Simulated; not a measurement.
# Zone-centre vibrations of CdSe

CdSe (space group F4̄3m, No. 216); a = 6.008 Å. The modes were computed with LDA by density-functional perturbation theory on 4 × 4 × 4 wavevectors, at the computed lattice constants. Each line is drawn with a width of 12 cm⁻¹, chosen for the plot; the lines are those of transverse modes, and the longitudinal ones of polar modes lie higher.

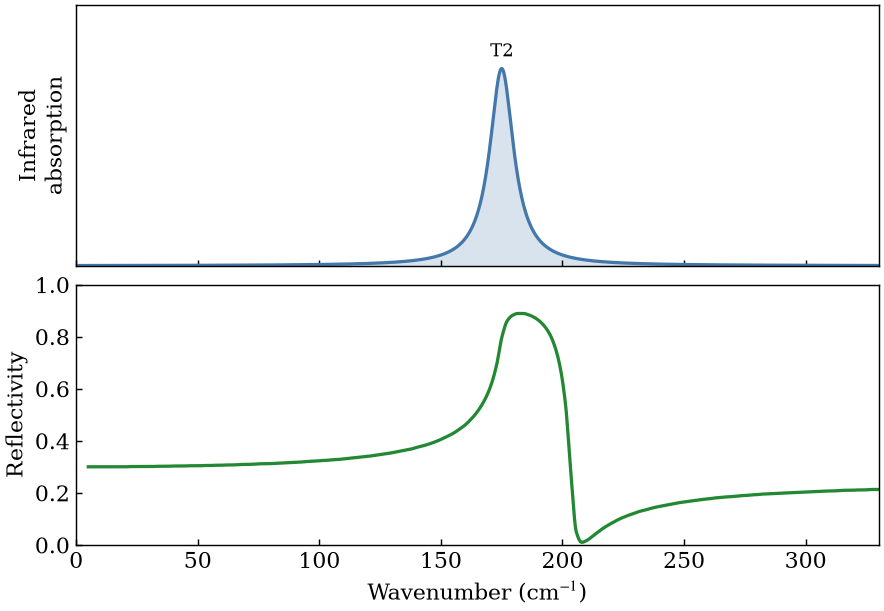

With two atoms in the primitive cell there are 3 optical modes. The two transverse ones lie at 175.0 cm⁻¹; the longitudinal one is lifted by its electric field. The vibrations raise the dielectric constant from 8.64 (electrons alone) to 11.76. By the Lyddane–Sachs–Teller relation the longitudinal partner of the single infrared mode then lies at 204 cm⁻¹. More than 80 % of the light is reflected from about 175 to 195 cm⁻¹: the reststrahlen band. The reflectivity treats each mode as an oscillator whose damping is assumed to be 2 % of its frequency.

Cost of the run (DFPT phonons, LDA, CdSe, 2 atoms, k-mesh 12×12×12, cutoff 420 eV, q-mesh 4×4×4): 7.3 min of wall time on 4 threads of Arm Neoverse V2, shared host.
